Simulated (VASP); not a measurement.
# Counting the atoms in a cell of KF

Carobbiite (KF) (space group Fm3̄m, No. 225); a = 5.317 Å. This is the relaxed structure, by r²SCAN in VASP.

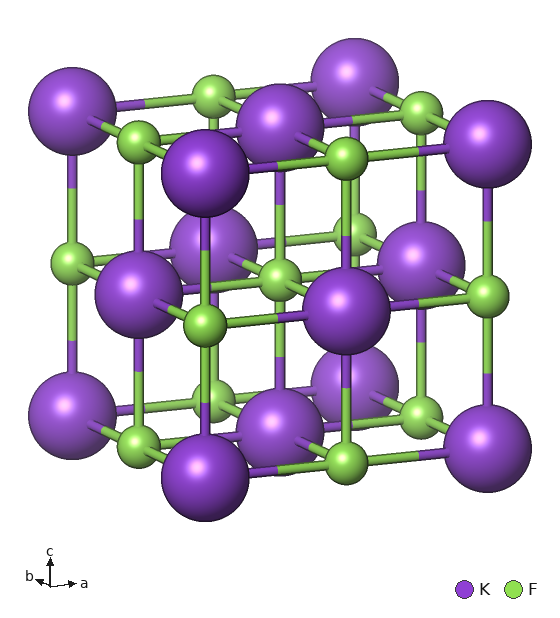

An atom on a face belongs half to this cell, one on an edge a quarter and one at a corner an eighth, since the neighbouring cells share it. That gives:

```
element        place  drawn  share of each  atoms
      K  at a corner      8            1/8      1
      K    on a face      6            1/2      3
      F   on an edge     12            1/4      3
      F       inside      1              1      1
```

So the cell holds 4 K and 4 F, which is four formula units of KF.

Its volume is 150.33 Å³ and the atoms in it weigh 232.39 u, so the density is 232.39 × 1.6605 / 150.33 = 2.57 g/cm³.

Measured cost: 61 s on 4 MPI ranks of Intel Xeon Platinum 8488C (Sapphire Rapids), shared host (VASP, cell relaxation, r2SCAN, KF, 2 atoms, k-mesh 8×8×8, cutoff 560 eV).
